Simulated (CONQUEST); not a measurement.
# Band-structure run, with input and output: BeNi

The run: band-structure run of BeNi (2 atoms in the cell). Method and program: Kohn-Sham DFT of a periodic cell, PBEsol, PseudoDojo NC PBEsol, spin-polarised (CONQUEST 1.3).

The structure derives from a Materials Project entry. It belongs to a series of runs on one base structure; here: edges of the box strained at random at fixed volume.

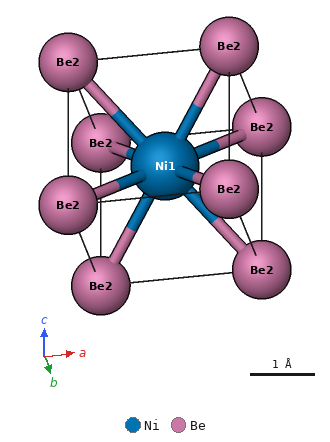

Figure 1. The input geometry (ball-and-stick view of the cell of the calculation, seen at an oblique angle; atoms are numbered from 1 in the order of the input). Near neighbours in the crystal (not all of them lie inside the picture): Ni has 8 Be at 2.24 Å; Be has 8 Ni at 2.24 Å.

## Results in brief

| quantity | value |
| --- | --- |
| outcome | converged |
| space group (tolerance 0.01 Å) | P4/mmm (123) |
| electrons treated | 22 |
| Fermi energy of the self-consistent step | −8.501 eV |
| gap on the band path | 0.00 eV |
| net moment of the cell | 0.00 μB |
| hardware | 1 thread of Intel Xeon (Granite Rapids), 16 GiB of memory available, shared host |
| wall time | 6.5 s |
| peak memory | 0.37 GiB |

## The input
```
IO.Title BeNi
IO.Coordinates coords.dat
IO.FractionalAtomicCoords F
IO.Iprint 2
IO.Iprint_init 1
General.NumberOfSpecies 2
General.PseudopotentialType hamann
AtomMove.TypeOfRun static
AtomMove.FullStress T
Grid.GridCutoff 120
DM.SolutionMethod diagon
Diag.MPMesh F
Diag.kT 0.00183747
minE.SCTolerance 1e-6
SC.MaxIters 100
Spin.SpinPolarised T
Spin.FixSpin F
SC.LinearMixingFactor 0.3
SC.MaxPulay 8
minE.SelfConsistent F
General.LoadRho T
Diag.KspaceLines T
Diag.NumKptLines 12
Diag.NumKpts 6
IO.writeDOS T
%block ChemicalSpeciesLabel
1 58.690 Ni
2 9.010 Be
%endblock
%block Ni
Atom.SpinNeUp 9.2350
Atom.SpinNeDn 8.7650
%endblock
%block Be
Atom.SpinNeUp 2.0000
Atom.SpinNeDn 2.0000
%endblock
%block Diag.KpointLines
0.000000 0.000000 0.000000
-0.500000 0.000000 0.000000
-0.500000 0.000000 0.000000
-0.500000 0.000000 -0.500000
-0.500000 0.000000 -0.500000
0.000000 0.000000 -0.500000
0.000000 0.000000 -0.500000
0.000000 0.000000 0.000000
0.000000 0.000000 0.000000
0.000000 -0.500000 0.000000
0.000000 -0.500000 0.000000
-0.500000 -0.500000 0.000000
-0.500000 -0.500000 0.000000
-0.500000 -0.500000 -0.500000
-0.500000 -0.500000 -0.500000
0.000000 -0.500000 -0.500000
0.000000 -0.500000 -0.500000
0.000000 -0.500000 0.000000
0.000000 0.000000 -0.500000
0.000000 -0.500000 -0.500000
-0.500000 -0.500000 0.000000
-0.500000 0.000000 0.000000
-0.500000 0.000000 -0.500000
-0.500000 -0.500000 -0.500000
%endblock
```

Run as:
```bash
Conquest (self-consistent run, then this one in the same folder)
```

## The program's output
```
Simulation cell dimensions:     4.8685 a0 x     4.9220 a0 x     4.8758 a0

      Atomic coordinates (a0)
         Atom         X         Y         Z  Species
            1    2.4343    2.4610    2.4379        1
            2    0.0000    0.0000    0.0000        2
    Using
        This calculation includes non-local pseudopotentials,
         with a maximum core radius of      8.12093677

    Job title: BeNi
    Job to be run: static calculation

    Ground state search:
      Support functions represented with PAO basis
      1:1 PAO to SF mapping
      Spin-polarised electrons; population difference free
      Solving for the K matrix using diagonalisation
      Using Fermi-Dirac smearing

    Integration grid size:     32 x   32 x   32

    Integration grid spacing:  0.152 a0 x 0.154 a0 x 0.152 a0

    Number of species:  2
    --------------------------------------------------------
    |   #  mass (au)  Charge (e)  SF Rad (a0)  NSF  Label  |
    --------------------------------------------------------
    |   1     58.690      18.000        6.768   19  Ni     |
    |   2      9.010       4.000        8.306    6  Be     |
    --------------------------------------------------------

    LibXC version:  6. 2. 2
    Using the GGA functional Perdew, Burke & Ernzerhof SOL
    Using the GGA functional Perdew, Burke & Ernzerhof SOL

           radial cut-off to be used is taken to be max PAO cut-off radius for this species:    6.541576

           greatest ang. mom. for making density from PAOs:  2

           radial cut-off to be used is taken to be max PAO cut-off radius for this species:    8.120937

           greatest ang. mom. for making density from PAOs:  1
    Minimum blocs/proc is      512. Maximum blocs/proc is      512
    set_atom_dens: In set_atomic_density, electrons (spin=1):      11.235000000000
    set_atom_dens: In set_atomic_density, electrons (spin=2):      10.765000000000
 matrix_size & matrix_size_padH =           25          25

    Screened ion int: energy:    -146.096119327513 Ha

          Harris-Foulkes Energy            :      -181.534300269642529 Ha
          GroundState Energy (E-(1/2)TS)   :      -181.534447003868678 Ha
          Free Energy (E-TS)               :      -181.534593738094827 Ha
          DFT Total Energy                 :      -181.920320724556177 Ha
          Total number of electrons        :        22.000001170411075
          Number of electrons spin up      :        10.999974349514947
          Number of electrons spin down    :        11.000026820896130
          Spin polarisation (NeUP - NeDN)  :        -0.000052471381183
      | Number of electrons (u/d)=        10.999974       11.000027
      |* band energy as 2Tr[K.H] =       -37.089686031897031 Ha
      |  screened ion-ion energy =      -146.096119327512611 Ha
      |  Ha correction           =         0.069452462839199 Ha
      |  XC correction           =         1.582052626927924 Ha
      | GS Energy as E-(1/2)TS   =      -181.534447003868678 Ha
      | Free Energy as E-TS      =      -181.534593738094827 Ha
      |* Harris-Foulkes energy   =      -181.534300269642529 Ha
      |* DFT total energy        =      -181.920320724556177 Ha
      |  estimated accuracy      =         0.386020454913648 Ha
    get_E_and_F: Change in energy during last step of electronic optimisation:  0.00000E+00

    BIBLIOGRAPHY: Please consider citing the following references in the conquest.bib file

    CONQUEST:         Bowler2002pt, Miyazaki2004, Nakata2020
    Basis:            Bowler2019
    DM:               Bowler:2006xr
    Pseudopotentials: Hamann2013, Bowler2019
    XC references from LibXC:
```

## File coords.dat
```
    4.8685297608     0.0000000000     0.0000000000
    0.0000000000     4.9219693258     0.0000000000
    0.0000000000     0.0000000000     4.8758335522
2
  2.4342648804   2.4609846629   2.4379167761 1 T T T
  0.0000000000   0.0000000000   0.0000000000 2 T T T
```
